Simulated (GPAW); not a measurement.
# Core-hole calculation of the Li K edge in LiF (Griceite, Fm-3m)

How does the Li K edge of LiF (Griceite, Fm-3m) move when the bonds are compressed or stretched?

Calculated with GPAW 26.7.0; X-ray absorption from dipole matrix elements to empty bands, plane-wave PAW PBE.

## 1. The structure

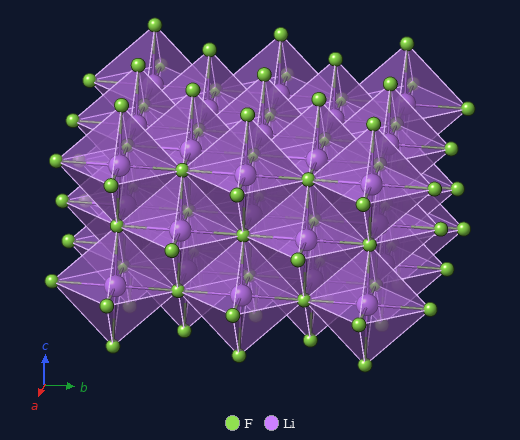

The starting structure, seen slightly off an axis (fluorine green, lithium purple). 2×2×1 cells are drawn. This picture shows the conventional cell, with its axes. Some periodic images of atoms are drawn too.

Structure file:

```cif
data_structure
_symmetry_space_group_name_H-M 'Fm-3m'
_symmetry_Int_Tables_number 225
_cell_length_a 4.0280
_cell_length_b 4.0280
_cell_length_c 4.0280
_cell_angle_alpha 90.000
_cell_angle_beta 90.000
_cell_angle_gamma 90.000
_cell_volume 65.35
loop_
_atom_site_label
_atom_site_type_symbol
_atom_site_symmetry_multiplicity
_atom_site_Wyckoff_symbol
_atom_site_fract_x
_atom_site_fract_y
_atom_site_fract_z
_atom_site_occupancy
F1 F 4 b 0.50000 0.00000 0.00000 1
Li1 Li 4 a 0.00000 0.00000 0.00000 1
```

## 2. The field without a hole

A plain self-consistent run shows whether there is a gap, which decides the set-up of the core-hole run.

The input, scf.py:

```python
import numpy as np
from ase import Atoms
from ase.parallel import parprint, paropen
from gpaw import GPAW, PW, FermiDirac, Mixer, MixerDif, setup_paths
from gpaw.test import gen
setup_paths.insert(0, '.')
gen('Li', name='nch1s', xcname='PBE', corehole=(1, 0, 0), write_xml=True)
from gpaw.mpi import world
world.barrier()

atoms = Atoms('FLi',
    cell=[[0, 2.014, 2.014],
     [2.014, 0, 2.014],
     [2.014, 2.014, 0]],
    scaled_positions=[[0.5, 0.5, 0.5],
     [0, 0, 0]],
    pbc=True)
atoms.calc = calc = GPAW(legacy_gpaw=True, mode=PW(500, force_complex_dtype=True), xc='PBE', setups={1: 'nch1s'},
    kpts={'size': (11, 11, 11), 'gamma': True}, occupations=FermiDirac(0.05),
    charge=0, mixer=Mixer(0.1, 5, 50), maxiter=150,
    convergence={'density': 0.0001, 'eigenstates': 1e-6}, txt='scf.txt')
energy = atoms.get_potential_energy() + calc.get_reference_energy()
ef = calc.get_fermi_level()
out = dict(energy=energy, fermi=ef, forces=atoms.get_forces().tolist())
parprint(f'all-electron energy {energy:.4f} eV, Fermi level {ef:.4f} eV')
ev = np.array([[calc.get_eigenvalues(k, s) for k in range(len(calc.get_ibz_k_points()))] for s in range(calc.get_number_of_spins())])
out['homo'], out['lumo'], out['counts'] = ev[ev < ef].max(), ev[ev > ef].min(), sorted(set((ev < ef).sum((0, 2)).tolist()))
out['filled'] = (ev[:, 0] < ef).sum(1).tolist()
import json
with paropen('out.json', 'w') as f:
    json.dump(out, f)
```

The run is started by

```
> OMP_NUM_THREADS=1 mpirun -n 4 gpaw python scf.py
```

Numbers of over 12 decimals in the logs are rounded to 6 here.

What it wrote:

```text
Input parameters:
  convergence: {density: 0.0001,
                eigenstates: 1e-06}
  kpts: {gamma: True,
         size: (11, 11, 11)}
  maxiter: 150
  mixer: {backend: pulay,
          beta: 0.1,
          method: separate,
          nmaxold: 5,
          weight: 50}
  mode: {ecut: 500.0,
         force_complex_dtype: True,
         name: pw}
  occupations: {fixmagmom: False,
                name: fermi-dirac,
                width: 0.05}
  setups: {1: nch1s}
  xc: PBE

Initialize ...

[... PAW data sets ...]

Reference energy: -2916.868629  # eV

Spin-paired calculation

[... convergence settings ...]
Symmetries present (total): 48
  [... symmetry matrices ...]

1331 k-points: 11 x 11 x 11 Monkhorst-Pack grid
56 k-points in the irreducible part of the Brillouin zone
       k-points in crystal coordinates                weights
   0:     0.00000000    0.00000000    0.00000000          1/1331
   1:     0.09090909    0.09090909    0.00000000          6/1331
   2:     0.09090909    0.09090909    0.09090909          8/1331
   3:     0.18181818    0.09090909    0.09090909         12/1331
   4:     0.18181818    0.18181818    0.00000000          6/1331
   5:     0.18181818    0.18181818    0.09090909         24/1331
   6:     0.18181818    0.18181818    0.18181818          8/1331
   7:     0.27272727    0.18181818    0.09090909         24/1331
   8:     0.27272727    0.18181818    0.18181818         24/1331
   9:     0.27272727    0.27272727    0.00000000          6/1331
          ...
  55:     0.45454545    0.45454545    0.45454545          8/1331

Wave functions: Plane wave expansion
  Cutoff energy: 500.000 eV
  Number of coefficients (min, max): 407, 428
  Pulay-stress correction: 0.000000 eV/Ang^3 (de/decut=0.000000)
  Using FFTW library
  Wavefunction extrapolation:
    Improved wavefunction reuse through dual PAW basis

Occupation numbers: Fermi-Dirac:
  width: 0.0500  # eV

Eigensolver
   Davidson(niter=2)

Densities:
  Coarse grid: 15*15*15 grid
  Fine grid: 30*30*30 grid
  Total Charge: 0.000000

Density mixing:
  Method: separate
  Backend: pulay
  Linear mixing parameter: 0.1
  old densities: 5
  Width of damping distribution: 1.1
  Damping of long wavelength oscillations: 50

[... Hamiltonian set-up ...]
Number of atoms: 2
Number of atomic orbitals: 8
Number of bands in calculation: 8
Number of valence electrons: 8
Bands to converge: occupied

... initialized

Initializing position-dependent things.

Density initialized from atomic densities
Creating initial wave functions:
  8 bands from LCAO basis set

              F

       Li

Atomic positions and initial magnetic moments

Positions:
   0 F      2.014000    2.014000    2.014000    ( 0.0000,  0.0000,  0.0000)
   1 Li     0.000000    0.000000    0.000000    ( 0.0000,  0.0000,  0.0000)

Unit cell:
           periodic     x           y           z      points  spacing
  1. axis:    yes    0.000000    2.014000    2.014000    15     0.1550
  2. axis:    yes    2.014000    0.000000    2.014000    15     0.1550
  3. axis:    yes    2.014000    2.014000    0.000000    15     0.1550

  Lengths:   2.848226   2.848226   2.848226
  Angles:   60.000000  60.000000  60.000000

Effective grid spacing dv^(1/3) = 0.1692

iter:   1    -9.652851
iter:   2    -9.543845   -1.98  -1.15
iter:   3    -9.435025   -1.50  -1.22
iter:   4    -9.452126   -3.13  -1.43
iter:   5    -9.454650   -3.76  -2.02
iter:   6    -9.454710c  -4.36  -2.81
iter:   7    -9.454621c  -4.60  -3.08
iter:   8    -9.454621c  -6.86c -4.07c

Converged after 8 iterations.

Dipole moment: (0.000000, 0.000000, 0.000000) |e|*Ang

Energy contributions relative to reference atoms: (reference = -2916.868629)

Kinetic:        +10.954849
Potential:      -10.825545
External:        +0.000000
XC:              -9.820572
Entropy (-ST):   -0.000000
Local:           +0.236647
SIC:             +0.000000
--------------------------
Free energy:     -9.454621
Extrapolated:    -9.454621

Showing only first 2 kpts
 Kpt  Band  Eigenvalues  Occupancy
  0     2     -0.68990    2.00000
  0     3     -0.68990    2.00000
  0     4      8.36237    0.00000
  0     5     23.28037    0.00000

  1     2     -0.77287    2.00000
  1     3     -0.77232    2.00000
  1     4      8.70716    0.00000
  1     5     21.59184    0.00000

Fermi level: 2.71951

Gap: 9.051 eV
Transition (v -> c):
  (s=0, k=3, n=3, [0.18, 0.09, 0.09]) -> (s=0, k=0, n=4, [0.00, 0.00, 0.00])
Direct/indirect transitions are different
Direct gap: 9.052 eV
Transition at: (s=0, k=0, n=3, [0.00, 0.00, 0.00])

Forces in eV/Ang:
  0 F     0.00000    0.00000    0.00000
  1 Li    0.00000   -0.00000   -0.00000
Scalar-relativistic atomic PBE calculation for Li (Lithium, Z=3)
Core hole in 1s state (1s occupation: 2.0)
300 radial gridpoints.
|------------------------------------------------|
|------------------------------------------------|
[... the atom generator's iteration count ...]

Energy contributions:
-------------------------
Kinetic:       +7.404214
XC:            -1.787076
Potential:    -13.069454
-------------------------
Total:         -7.452316

state      eigenvalue         ekin         rmax
-----------------------------------------------
1s^2.0 :    -1.905612     3.585908        0.361
2s^1.0 :    -0.105634     0.232398        3.134
2p^0.0 :    -0.040062     0.135543        3.841
-----------------------------------------------
(units: Bohr and Hartree)

Generating PAW setup
Kinetic energy of the core from tauc = 7.172750
Cutoffs:
rc(s)=2.000
rc(p)=2.000
rc(d)=2.000
rc(vbar)=1.800
rc(comp)=2.000
rc(nct)=2.000

Kinetic energy of the core states: 7.171816
Charge: 0.0
Core electrons: 2.0
Valence electrons: 1.0
Pseudo-core charge: 0.160290
Shape function alpha=2.500
Pseudo-electron charge 1.157039
state    eigenvalue         norm
--------------------------------
2s(1) :    -0.105634     0.996748
*s    :     0.894366
2p(0) :    -0.040062     0.995801
*p    :     0.959938
*d    :     0.000000
--------------------------------

Diagonalizing with gridspacing h=0.050

state   all-electron     PAW
-------------------------------
2s:      -0.105634    -0.105613
2p:      -0.040062    -0.039956
*d:                    0.026585
*f:                    0.060870
-------------------------------
all-electron energy -2926.3233 eV, Fermi level 2.7195 eV
```

The job ended after 2.9 s (4 MPI ranks of Arm Neoverse V2, shared host; peak memory 0.15 GiB).

The mesh shows a gap of 9.05 eV, so the hole is first treated in a charged cell, without the excited electron.

## 3. Supercell without a hole, the energy reference

The photon energy needs a difference of total energies, so the cell and mesh of the coming hole run are first run without a hole.

Edit scf.py of step 2 so:

```diff
@@ -10,11 +10,25 @@
 
-atoms = Atoms('FLi',
-    cell=[[0, 2.014, 2.014],
-     [2.014, 0, 2.014],
-     [2.014, 2.014, 0]],
-    scaled_positions=[[0.5, 0.5, 0.5],
-     [0, 0, 0]],
+atoms = Atoms('F8Li8',
+    cell=[[0, 4.028, 4.028],
+     [4.028, 0, 4.028],
+     [4.028, 4.028, 0]],
+    scaled_positions=[[0.25, 0.25, 0.25],
+     [0.25, 0.25, 0.75],
+     [0.25, 0.75, 0.25],
+     [0.75, 0.25, 0.25],
+     [0.25, 0.75, 0.75],
+     [0.75, 0.25, 0.75],
+     [0.75, 0.75, 0.25],
+     [0.75, 0.75, 0.75],
+     [0, 0, 0],
+     [0, 0, 0.5],
+     [0, 0.5, 0],
+     [0.5, 0, 0],
+     [0, 0.5, 0.5],
+     [0.5, 0, 0.5],
+     [0.5, 0.5, 0],
+     [0.5, 0.5, 0.5]],
     pbc=True)
-atoms.calc = calc = GPAW(legacy_gpaw=True, mode=PW(500, force_complex_dtype=True), xc='PBE', setups={1: 'nch1s'},
-    kpts={'size': (11, 11, 11), 'gamma': True}, occupations=FermiDirac(0.05),
+atoms.calc = calc = GPAW(legacy_gpaw=True, mode=PW(500, force_complex_dtype=True), xc='PBE', setups={8: 'nch1s'},
+    kpts={'size': (4, 4, 4), 'gamma': True}, occupations=FermiDirac(0.02),
     charge=0, mixer=Mixer(0.1, 5, 50), maxiter=150,
```

What it wrote:

```text
Input parameters:
  convergence: {density: 0.0001,
                eigenstates: 1e-06}
  kpts: {gamma: True,
         size: (4, 4, 4)}
  maxiter: 150
  mixer: {backend: pulay,
          beta: 0.1,
          method: separate,
          nmaxold: 5,
          weight: 50}
  mode: {ecut: 500.0,
         force_complex_dtype: True,
         name: pw}
  occupations: {fixmagmom: False,
                name: fermi-dirac,
[...]
--------------------------------
2s(1) :    -0.105634     0.996748
*s    :     0.894366
2p(0) :    -0.040062     0.995801
*p    :     0.959938
*d    :     0.000000
--------------------------------

Diagonalizing with gridspacing h=0.050

state   all-electron     PAW
-------------------------------
2s:      -0.105634    -0.105613
2p:      -0.040062    -0.039956
*d:                    0.026585
*f:                    0.060870
-------------------------------
all-electron energy -23410.3659 eV, Fermi level 2.7200 eV
[key lines of the parts left out:]
Converged after 10 iterations.
Dipole moment: (0.000000, 0.000000, -0.000000) |e|*Ang
Free energy:    -75.417033
Fermi level: 2.72003
```

It took 8.9 s on 4 MPI ranks; peak memory 0.26 GiB.

Reference energy: -23410.366 eV with the cores included.

[end of part 1 of 4]

[Banner, clock and machine lines of the logs are left out without a mark of their own.]

[Logs are printed without paths, hosts, clocks, repeated set-up lines and the standing remarks that a program may print on its own settings, such as how far it seeks lower states.]

[Hosts, paths, dates, database ids (printed as entryN), source tags and the programs' standing remarks are cut or masked in the printed files.]

[Lists of maxima count a maximum above −3 eV only where it reaches 4 % of the highest in the window and stands out from its surroundings by 2 % of it (1.5 % where it reaches 55 %); shoulders and weaker maxima are passed over, and of the rest the first, up to two pre-edge ones and the few strongest are named.]
